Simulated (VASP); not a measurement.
# Band structure of BaF₂ by LDA, PBE and r²SCAN

Frankdicksonite (BaF₂), cubic, space group Fm3̄m (No. 225), with a = 6.200 Å. The same cell and path were run with LDA, PBE and r²SCAN in VASP. Each set has its zero at its own valence-band top.

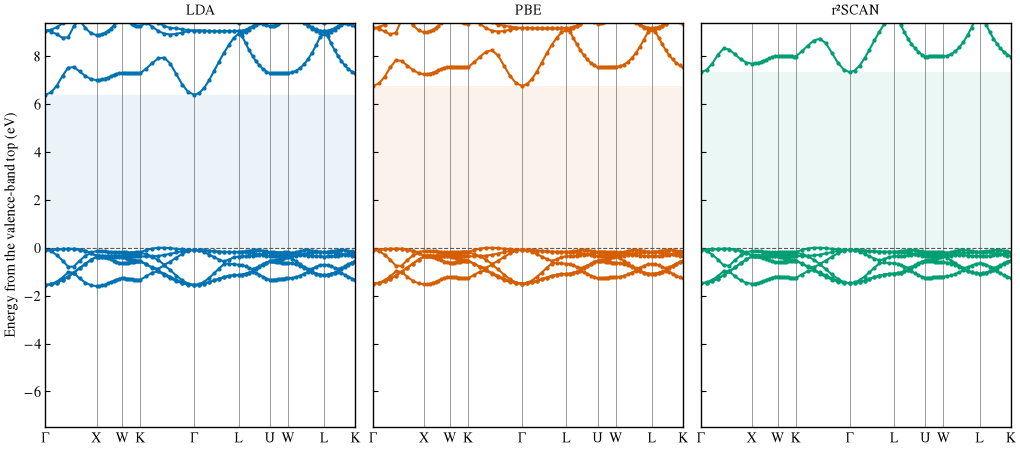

| functional | gap on the path (eV) | smallest vertical gap (eV) | valence top | conduction bottom |
| --- | --- | --- | --- | --- |
| LDA | 6.39 | 6.48 | between K and Γ (about 44 % of the way from K) | Γ |
| PBE | 6.76 | 6.84 | between K and Γ (about 44 % of the way from K) | Γ |
| r²SCAN | 7.33 | 7.41 | between K and Γ (about 44 % of the way from K) | Γ |

r²SCAN gives the widest gap on this path, 7.33 eV, and LDA the narrowest, 6.39 eV: 0.94 eV apart. Both band edges stay at the same points. Spin–orbit coupling isn't included.

Unless a measurement is named, the values are calculated.

Wall times of the underlying runs (VASP, SCF and bands, BaF2, 3 atoms, k-mesh 6×6×6, cutoff 460 eV), all on 4 MPI ranks of Intel Xeon Platinum 8488C (Sapphire Rapids), shared host:

| level | wall time |
| --- | --- |
| LDA | 21 s |
| PBE | 23 s |
| r2SCAN | 62 s |
